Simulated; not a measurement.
Run report: TiAl16Cl4, geometry relaxation (part 1 of 4)

The run: geometry relaxation of TiAl16Cl4 (slab, 21 atoms in the cell). Method and program: DFT PBE+D3(BJ), scalar-relativistic, plane waves, PAW, no spin polarisation.

The structure derives from an entry of the Crystallography Open Database. The input holds or restrains some coordinates. Forces given for the steps count only the free coordinates. It belongs to a series of runs on one base structure; here: TiCl4 put at a bridge Al-Al site. Figures and captions count atoms from 1; the log counts them from 0 in places.

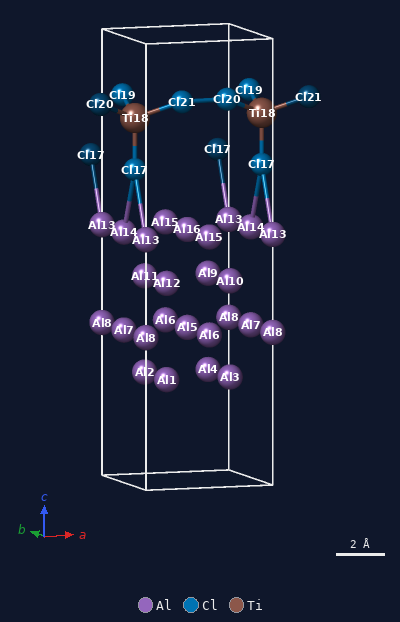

Fig. 1: The structure as given in the input (ball-and-stick view of the cell of the calculation, with the vacuum cut short, seen slightly off an axis; neighbours outside the cell are drawn fainter; atoms are numbered from 1 in the order of the input). An atom can appear more than once, as a periodic image.

## The input
```yaml
crystal:
  lattice:
    - [5.6324246406, 0.0, 0.0]
    - [0.0, 5.6324246406, 0.0]
    - [0.0, 0.0, 27.8996923993]
  atoms:
    - { symbol: Al, position: [0.25, 0.25, 0.3046628571] }
    - { symbol: Al, position: [0.25, 0.75, 0.3046628571] }
    - { symbol: Al, position: [0.75, 0.25, 0.3046628571] }
    - { symbol: Al, position: [0.75, 0.75, 0.3046628571] }
    - { symbol: Al, position: [0.5, 0.5, 0.3760386559] }
    - { symbol: Al, position: [0.5, 0.0, 0.3760386559] }
    - { symbol: Al, position: [0.0, 0.5, 0.3760386559] }
    - { symbol: Al, position: [0.0, 0.0, 0.3760386559] }
    - { symbol: Al, position: [0.75, 0.75, 0.4503990515] }
    - { symbol: Al, position: [0.75, 0.25, 0.4503990515] }
    - { symbol: Al, position: [0.25, 0.75, 0.4503990515] }
    - { symbol: Al, position: [0.25, 0.25, 0.4503990515] }
    - { symbol: Al, position: [0.0, 0.0, 0.5243687983] }
    - { symbol: Al, position: [0.0, 0.5, 0.5243687983] }
    - { symbol: Al, position: [0.5, 0.0, 0.5243687983] }
    - { symbol: Al, position: [0.5, 0.5, 0.5243687983] }
    - { symbol: Cl, position: [0.0, 0.25, 0.6247283277] }
    - { symbol: Ti, position: [0.0, 0.25, 0.7028653899] }
    - { symbol: Cl, position: [0.0273312314, 0.6126746455, 0.7295898391] }
    - { symbol: Cl, position: [-0.327751072, 0.092332218, 0.7295898391] }
    - { symbol: Cl, position: [0.3004198406, 0.0449931365, 0.7295898391] }
basis:
  ecutwfc: 420
kpoints:
  mp_grid: { grid: [5, 5, 1] }
hamiltonian:
  xc: pbe
  dispersion: d3bj
scf:
  occupations: { method: gaussian, width: 0.1 }
output:
  forces: true
  eigenvalues: true
  write_density: true
  write_potential: true
  elf: true
  volumetric_format: npy
relax:
  adjacent_minimum: "off"
  f_tol: 0.03
  max_steps: 70
  constraints: [{ sites: [0, 1, 2, 3, 4, 5, 6, 7] }]
efield:
  axis: 3
  dipole_correction: true
  ramp_width: 0.04
```

Hardware: 4 threads of Intel Xeon @ 2.90GHz (Ice Lake), 32 GiB of memory available, shared host.

Launched with:
```bash
dft run input.yaml --threads 4 --pin off --max-ram 10240MiB --backend cpu --events-out ev --progress --plain --runs-dir out
```

## The program's output
```
Engine: dft, x86_64-unknown-linux-gnu
Pseudopotentials: kind: paw
Pseudopotential: Al, paw, valence charge 3, recommended cutoff 420 eV (normal), Al.paw
Pseudopotential: Cl, paw, valence charge 7, recommended cutoff 420 eV (normal), Cl.paw
Pseudopotential: Ti, paw, valence charge 12, recommended cutoff 420 eV (normal), Ti.paw
Functional definition: PBE
  parameter kappa = 0.804
  parameter beta = 0.06672455060314922
  exchange = pbe_x(kappa = kappa, mu = beta*pi^2/3)
  correlation = pbe_c(beta = beta)
Crystal: 21 atoms, lattice volume = 885.096 Å³
Basis set: ecut = 420 eV, 17337 PW (Γ), exchange–correlation on 80×80×384 points (8 copies of the dense FFT grid, shifted against one another)
Bands: 65, of which v1, the nominal top of the filled ones, is band 44 counted from 1 (43 counted from 0)
Symmetry: 1 space group operations
Space group: P1 (ITA 1), of the structure as read, at distance tolerance 9.6e-5 Å
k-points: 13 of 25 (time reversal used)
Non-local potential: Al, projectors of the file, l = 0: 2, l = 1: 2, l = 2: 1
Non-local potential: Cl, projectors of the file, l = 0: 2, l = 1: 2, l = 2: 2
Non-local potential: Ti, projectors of the file, l = 0: 3, l = 1: 2, l = 2: 3, l = 3: 1
PAW form: soft (Blöchl's): semilocal exchange-correlation on the pseudo side does not see the compensation charge
PAW one-centre angular grid: Al, 110 points (default); XC on 64 Gauss nodes
PAW one-centre angular grid: Cl, 110 points (default); XC on 64 Gauss nodes
PAW one-centre angular grid: Ti, 590 points (default); XC on 64 Gauss nodes
Initial density: superposition of atomic densities (neutral atoms: chi_scale 0, normalization atom), corrected by the library's trained network
Initial wavefunctions: pseudopotential atomic-orbital guess
Functional: x = pbe(κ = 0.804, μ = 0.2195149727645171), c = pbe(β = 0.06672455060314922)
SCF iter   1: F=—  HF=-15423.972936 eV  |F-HF|=—  |Δ(HF+E_count)|=         —  Δρ=2.29e-3  dr2=5.70e-1  ethr=1.77e-3  p=-0.126 e·Å  D=-2.57e-2 V/Å  ΔV_dip=0.72 eV  dr2_dipole=3.53e-1  V_vac-E_F(+/−)=4.88/4.16 eV  ⟨swp⟩=10.7  Hψ=4791  notcnv=0  defer=9
efield: sawtooth ramp at fractional position 0.9971 (placed from the atoms, in the widest stretch of the axis that holds none; the zero of the levels goes with the place), width 0.0400; the density the first Hamiltonian is built on has a dipole p = -0.126 e·Å; the dipole correction subtracts the counter field D = -2.57e-2 V/Å, which shifts the + side's vacuum level by +0.72 eV against the − side's; the planar-averaged density in the ramp window peaks in size at 2.0e-5 e/Å³
preconditioner: auto → LDOS  [metal: Δε(μ)=0.036 eV  Ē_g=6.135 eV  σ=0.100 eV  W_gap=0.20  n_scr=104 (ndim 8)  ℏωp=10.6 eV  f_vac=0.465  D(μ)=9.67/eV (n_scr^D=40)  β→1.0]
SCF iter   2: F=—  HF=-15423.953405 eV  |F-HF|=—  |Δ(HF+E_count)|=   1.95e-2  Δρ=5.48e-3  dr2=1.93e0  ethr=6.48e-4  p=0.060 e·Å  D=1.23e-2 V/Å  ΔV_dip=-0.34 eV  dr2_dipole=9.40e-1  V_vac-E_F(+/−)=4.02/4.37 eV  ⟨swp⟩=2.4  Hψ=1323  notcnv=0  defer=79  recentre
SCF iter   3: F=—  HF=-15423.939704 eV  |F-HF|=—  |Δ(HF+E_count)|=   1.37e-2  Δρ=1.51e-3  dr2=3.02e-1  ethr=6.48e-4  p=-0.082 e·Å  D=-1.68e-2 V/Å  ΔV_dip=0.47 eV  dr2_dipole=1.87e-1  V_vac-E_F(+/−)=4.71/4.25 eV  ⟨swp⟩=2.4  Hψ=1096  notcnv=0  defer=43
SCF iter   4: F=—  HF=-15423.923290 eV  |F-HF|=—  |Δ(HF+E_count)|=   1.64e-2  Δρ=8.64e-4  dr2=7.70e-2  ethr=3.43e-4  p=-0.052 e·Å  D=-1.06e-2 V/Å  ΔV_dip=0.30 eV  dr2_dipole=5.52e-2  V_vac-E_F(+/−)=4.62/4.33 eV  ⟨swp⟩=1.2  Hψ=830  notcnv=0  defer=30
SCF iter   5: F=—  HF=-15423.917640 eV  |F-HF|=—  |Δ(HF+E_count)|=   5.65e-3  Δρ=1.31e-3  dr2=6.65e-2  ethr=8.75e-5  p=-0.019 e·Å  D=-3.83e-3 V/Å  ΔV_dip=0.11 eV  dr2_dipole=2.38e-2  V_vac-E_F(+/−)=4.44/4.33 eV  ⟨swp⟩=2.0  Hψ=1092  notcnv=0  defer=38
SCF iter   6: F=—  HF=-15423.914845 eV  |F-HF|=—  |Δ(HF+E_count)|=   2.80e-3  Δρ=6.45e-4  dr2=2.82e-2  ethr=7.55e-5  p=-0.021 e·Å  D=-4.39e-3 V/Å  ΔV_dip=0.12 eV  dr2_dipole=1.62e-2  V_vac-E_F(+/−)=4.45/4.33 eV  ⟨swp⟩=1.4  Hψ=826  notcnv=0  defer=41
SCF iter   7: F=—  HF=-15423.913033 eV  |F-HF|=—  |Δ(HF+E_count)|=   1.81e-3  Δρ=3.52e-4  dr2=7.11e-3  ethr=3.20e-5  p=-0.012 e·Å  D=-2.49e-3 V/Å  ΔV_dip=0.07 eV  dr2_dipole=3.69e-3  V_vac-E_F(+/−)=4.40/4.33 eV  ⟨swp⟩=1.5  Hψ=697  notcnv=0  defer=41
SCF iter   8: F=—  HF=-15423.913323 eV  |F-HF|=—  |Δ(HF+E_count)|=   2.90e-4  Δρ=1.06e-4  dr2=4.73e-4  ethr=8.08e-6  p=-0.006 e·Å  D=-1.30e-3 V/Å  ΔV_dip=0.04 eV  dr2_dipole=1.96e-4  V_vac-E_F(+/−)=4.37/4.33 eV  ⟨swp⟩=1.6  Hψ=882  notcnv=0  defer=43
SCF iter   9: F=—  HF=-15423.913303 eV  |F-HF|=—  |Δ(HF+E_count)|=   2.01e-5  Δρ=2.80e-5  dr2=4.84e-5  ethr=5.37e-7  p=-0.004 e·Å  D=-8.70e-4 V/Å  ΔV_dip=0.02 eV  dr2_dipole=2.17e-5  V_vac-E_F(+/−)=4.36/4.33 eV  ⟨swp⟩=1.9  Hψ=1071  notcnv=0  defer=43
SCF iter  10: F=-15423.913303 eV  HF=-15423.913305 eV  |F-HF|=2.13e-6  |Δ(HF+E_count)|=   2.39e-6  Δρ=1.03e-5  dr2=3.19e-6  ethr=2.56e-8  p=-0.005 e·Å  D=-9.84e-4 V/Å  ΔV_dip=0.03 eV  dr2_dipole=9.15e-7  V_vac-E_F(+/−)=4.36/4.33 eV  ⟨swp⟩=34.5  Hψ=9240  notcnv=0
SCF 1 converged in 10 iterations: F = -15423.913303 eV  dr2 = 3.19e-6
  Residual-converged pass: ⟨swp⟩=1.0  Hψ=897  notcnv=0  max |occ|·‖R‖ = 7.0e-9 eV (tolerance 1.0e-8 eV)  dr2=3.19e-6  dr2_onsite=4.47e-8  max |Δocc| = 9.3e-11
  greatest PAW one-centre occupation: 0.999 electrons in one spin orbital (limit 2), on the Ti atom at site 17 (counted from 0), in its partial waves of l = 0
relax step   1: F+E_penalty+E_count = -15423.91330295 eV  Δ(F+E_penalty+E_count) = +0.000e0 eV  max|allowed force component| = 6.046e0 eV/Å  Δτ_max = 0.0000 Å  (10 SCF iters, dr2 threshold 2.25e-5 eV, accepted)
Initial density: handed on by an earlier stage of this run
Initial wavefunctions: those handed on with the density
iter 1 solved again at ethr=2.53e-4 eV; its pass at ethr=3.10e-3 eV (dr2=2.23e-1 eV) is discarded
SCF iter   1: F=—  HF=-15425.077629 eV  |F-HF|=—  |Δ(HF+E_count)|=         —  Δρ=3.81e-3  dr2=2.24e-1  ethr=2.53e-4  p=-0.005 e·Å  D=-9.84e-4 V/Å  ΔV_dip=0.03 eV  dr2_dipole=8.45e-4  V_vac-E_F(+/−)=4.36/4.33 eV  ⟨swp⟩=2.0  Hψ=3347  notcnv=0  defer=45
efield: sawtooth ramp at fractional position 0.9971 (handed on by an earlier solve), width 0.0400; the density the first Hamiltonian is built on has a dipole p = -0.005 e·Å; the dipole correction subtracts the counter field D = -9.84e-4 V/Å, which shifts the + side's vacuum level by +0.03 eV against the − side's; the planar-averaged density in the ramp window peaks in size at 7.9e-7 e/Å³
preconditioner: auto → LDOS  [metal: Δε(μ)=0.060 eV  Ē_g=6.155 eV  σ=0.100 eV  W_gap=0.32  n_scr=104 (ndim 8)  ℏωp=10.6 eV  f_vac=0.463  D(μ)=11.15/eV (n_scr^D=48)  β→1.0]
SCF iter   2: F=—  HF=-15425.159097 eV  |F-HF|=—  |Δ(HF+E_count)|=   8.15e-2  Δρ=6.36e-3  dr2=7.97e-1  ethr=2.53e-4  p=-0.131 e·Å  D=-2.68e-2 V/Å  ΔV_dip=0.75 eV  dr2_dipole=2.83e-2  V_vac-E_F(+/−)=5.08/4.33 eV  ⟨swp⟩=3.0  Hψ=1652  notcnv=0  defer=45  recentre
SCF iter   3: F=—  HF=-15425.046101 eV  |F-HF|=—  |Δ(HF+E_count)|=   1.13e-1  Δρ=1.77e-3  dr2=6.05e-2  ethr=2.53e-4  p=-0.023 e·Å  D=-4.65e-3 V/Å  ΔV_dip=0.13 eV  dr2_dipole=9.30e-4  V_vac-E_F(+/−)=4.46/4.33 eV  ⟨swp⟩=2.9  Hψ=1704  notcnv=0  defer=49
SCF iter   4: F=—  HF=-15425.040184 eV  |F-HF|=—  |Δ(HF+E_count)|=   5.92e-3  Δρ=2.18e-4  dr2=1.08e-3  ethr=6.87e-5  p=-0.039 e·Å  D=-8.04e-3 V/Å  ΔV_dip=0.22 eV  dr2_dipole=3.96e-4  V_vac-E_F(+/−)=4.56/4.33 eV  ⟨swp⟩=2.0  Hψ=1107  notcnv=0  defer=48
SCF iter   5: F=—  HF=-15425.040193 eV  |F-HF|=—  |Δ(HF+E_count)|=   9.37e-6  Δρ=5.96e-5  dr2=1.66e-4  ethr=1.22e-6  p=-0.038 e·Å  D=-7.85e-3 V/Å  ΔV_dip=0.22 eV  dr2_dipole=4.29e-5  V_vac-E_F(+/−)=4.55/4.33 eV  ⟨swp⟩=2.0  Hψ=1240  notcnv=0  defer=56
SCF iter   6: F=-15425.040174 eV  HF=-15425.040202 eV  |F-HF|=2.81e-5  |Δ(HF+E_count)|=   8.68e-6  Δρ=2.22e-5  dr2=2.85e-5  ethr=1.14e-7  p=-0.038 e·Å  D=-7.80e-3 V/Å  ΔV_dip=0.22 eV  dr2_dipole=4.50e-6  V_vac-E_F(+/−)=4.55/4.33 eV  ⟨swp⟩=29.1  Hψ=9718  notcnv=0
SCF 2 converged in 6 iterations: F = -15425.040174 eV  dr2 = 2.85e-5
relax step   2: F+E_penalty+E_count = -15425.04017384 eV  Δ(F+E_penalty+E_count) = -1.127e0 eV  max|allowed force component| = 2.412e0 eV/Å  Δτ_max = 0.1944 Å  (6 SCF iters, dr2 threshold 1.00e-4 eV, accepted)
[... from here on the SCF iterations and repeated set-up lines of each step are left out, up to the last step ...]
SCF 3 converged in 5 iterations: F = -15425.335962 eV  dr2 = 4.47e-5
relax step   3: F+E_penalty+E_count = -15425.33596247 eV  Δ(F+E_penalty+E_count) = -2.958e-1 eV  max|allowed force component| = 1.398e-1 eV/Å  Δτ_max = 0.1909 Å  (5 SCF iters, dr2 threshold 1.00e-4 eV, accepted)
SCF 4 converged in 11 iterations: F = -15425.370855 eV  dr2 = 6.59e-9
relax step   4: F+E_penalty+E_count = -15425.37085490 eV  Δ(F+E_penalty+E_count) = -3.489e-2 eV  max|allowed force component| = 1.155e-1 eV/Å  Δτ_max = 0.1937 Å  (11 SCF iters, dr2 threshold 1.22e-6 eV, accepted)
SCF 5 converged in 10 iterations: F = -15425.419454 eV  dr2 = 1.79e-8
relax step   5: F+E_penalty+E_count = -15425.41945432 eV  Δ(F+E_penalty+E_count) = -4.860e-2 eV  max|allowed force component| = 3.153e-1 eV/Å  Δτ_max = 0.1912 Å  (10 SCF iters, accepted)
SCF 6 converged in 6 iterations: F = -15425.547443 eV  dr2 = 1.94e-5
relax step   6: F+E_penalty+E_count = -15425.54744316 eV  Δ(F+E_penalty+E_count) = -1.280e-1 eV  max|allowed force component| = 5.189e-1 eV/Å  Δτ_max = 0.1918 Å  (6 SCF iters, dr2 threshold 6.79e-5 eV, accepted)
SCF 7 converged in 6 iterations: F = -15425.752471 eV  dr2 = 2.83e-5
relax step   7: F+E_penalty+E_count = -15425.75247055 eV  Δ(F+E_penalty+E_count) = -2.050e-1 eV  max|allowed force component| = 5.435e-1 eV/Å  Δτ_max = 0.1936 Å  (6 SCF iters, dr2 threshold 1.00e-4 eV, accepted)
SCF 8 converged in 6 iterations: F = -15425.964306 eV  dr2 = 2.18e-5
relax step   8: F+E_penalty+E_count = -15425.96430640 eV  Δ(F+E_penalty+E_count) = -2.118e-1 eV  max|allowed force component| = 4.250e-1 eV/Å  Δτ_max = 0.1907 Å  (6 SCF iters, dr2 threshold 1.00e-4 eV, accepted)
SCF 9 converged in 6 iterations: F = -15426.129341 eV  dr2 = 6.30e-6
relax step   9: F+E_penalty+E_count = -15426.12934143 eV  Δ(F+E_penalty+E_count) = -1.650e-1 eV  max|allowed force component| = 3.841e-1 eV/Å  Δτ_max = 0.1935 Å  (6 SCF iters, dr2 threshold 1.00e-4 eV, accepted)
SCF 10 converged in 5 iterations: F = -15426.252210 eV  dr2 = 2.02e-5
relax step  10: F+E_penalty+E_count = -15426.25221029 eV  Δ(F+E_penalty+E_count) = -1.229e-1 eV  max|allowed force component| = 4.333e-1 eV/Å  Δτ_max = 0.1993 Å  (5 SCF iters, dr2 threshold 9.02e-5 eV, accepted)
SCF 11 converged in 5 iterations: F = -15426.339964 eV  dr2 = 2.16e-5
relax step  11: F+E_penalty+E_count = -15426.33996401 eV  Δ(F+E_penalty+E_count) = -8.775e-2 eV  max|allowed force component| = 4.052e-1 eV/Å  Δτ_max = 0.1982 Å  (5 SCF iters, dr2 threshold 1.00e-4 eV, accepted)
SCF 12 converged in 5 iterations: F = -15426.408323 eV  dr2 = 2.27e-5
relax step  12: F+E_penalty+E_count = -15426.40832312 eV  Δ(F+E_penalty+E_count) = -6.836e-2 eV  max|allowed force component| = 3.467e-1 eV/Å  Δτ_max = 0.1952 Å  (5 SCF iters, dr2 threshold 1.00e-4 eV, accepted)
SCF 13 converged in 5 iterations: F = -15426.474297 eV  dr2 = 7.56e-6
relax step  13: F+E_penalty+E_count = -15426.47429689 eV  Δ(F+E_penalty+E_count) = -6.597e-2 eV  max|allowed force component| = 2.208e-1 eV/Å  Δτ_max = 0.1953 Å  (5 SCF iters, dr2 threshold 8.80e-5 eV, accepted)
SCF 14 converged in 5 iterations: F = -15426.542574 eV  dr2 = 1.60e-5
relax step  14: F+E_penalty+E_count = -15426.54257424 eV  Δ(F+E_penalty+E_count) = -6.828e-2 eV  max|allowed force component| = 1.785e-1 eV/Å  Δτ_max = 0.1951 Å  (5 SCF iters, dr2 threshold 1.98e-5 eV, accepted)
SCF 15 converged in 5 iterations: F = -15426.594866 eV  dr2 = 1.04e-5
relax step  15: F+E_penalty+E_count = -15426.59486604 eV  Δ(F+E_penalty+E_count) = -5.229e-2 eV  max|allowed force component| = 1.326e-1 eV/Å  Δτ_max = 0.1912 Å  (5 SCF iters, dr2 threshold 1.29e-5 eV, accepted)
SCF 16 converged in 6 iterations: F = -15426.640620 eV  dr2 = 3.31e-6
relax step  16: F+E_penalty+E_count = -15426.64061963 eV  Δ(F+E_penalty+E_count) = -4.575e-2 eV  max|allowed force component| = 1.054e-1 eV/Å  Δτ_max = 0.1960 Å  (6 SCF iters, dr2 threshold 9.70e-6 eV, accepted)
SCF 17 converged in 5 iterations: F = -15426.670250 eV  dr2 = 4.04e-6
relax step  17: F+E_penalty+E_count = -15426.67024969 eV  Δ(F+E_penalty+E_count) = -2.963e-2 eV  max|allowed force component| = 7.653e-2 eV/Å  Δτ_max = 0.1953 Å  (5 SCF iters, dr2 threshold 6.13e-6 eV, accepted)
SCF 18 converged in 7 iterations: F = -15426.702605 eV  dr2 = 6.67e-7
relax step  18: F+E_penalty+E_count = -15426.70260511 eV  Δ(F+E_penalty+E_count) = -3.236e-2 eV  max|allowed force component| = 9.593e-2 eV/Å  Δτ_max = 0.1923 Å  (7 SCF iters, dr2 threshold 3.09e-6 eV, accepted)
SCF 19 converged in 7 iterations: F = -15426.728805 eV  dr2 = 1.19e-6
relax step  19: F+E_penalty+E_count = -15426.72880488 eV  Δ(F+E_penalty+E_count) = -2.620e-2 eV  max|allowed force component| = 7.577e-2 eV/Å  Δτ_max = 0.1950 Å  (7 SCF iters, dr2 threshold 4.85e-6 eV, accepted)
SCF 20 converged in 8 iterations: F = -15426.751189 eV  dr2 = 5.45e-7
relax step  20: F+E_penalty+E_count = -15426.75118893 eV  Δ(F+E_penalty+E_count) = -2.238e-2 eV  max|allowed force component| = 4.276e-2 eV/Å  Δτ_max = 0.2000 Å  (8 SCF iters, dr2 threshold 3.58e-6 eV, accepted)
SCF 21 converged in 9 iterations: F = -15426.770067 eV  dr2 = 7.97e-8
relax step  21: F+E_penalty+E_count = -15426.77006725 eV  Δ(F+E_penalty+E_count) = -1.888e-2 eV  max|allowed force component| = 4.139e-2 eV/Å  Δτ_max = 0.1994 Å  (9 SCF iters, accepted)
SCF 22 converged in 9 iterations: F = -15426.775646 eV  dr2 = 5.76e-8
relax step  22: F+E_penalty+E_count = -15426.77564607 eV  Δ(F+E_penalty+E_count) = -5.579e-3 eV  max|allowed force component| = 2.952e-2 eV/Å  Δτ_max = 0.1951 Å  (9 SCF iters, accepted)
```

Cost: the PBE+D3(BJ) relaxation behind this (21 atoms in its input) took 7.3 min of wall time on 4 threads of Intel Xeon Platinum 8375C (Ice Lake). The machine was shared, so the time is rough. The program was a development build.
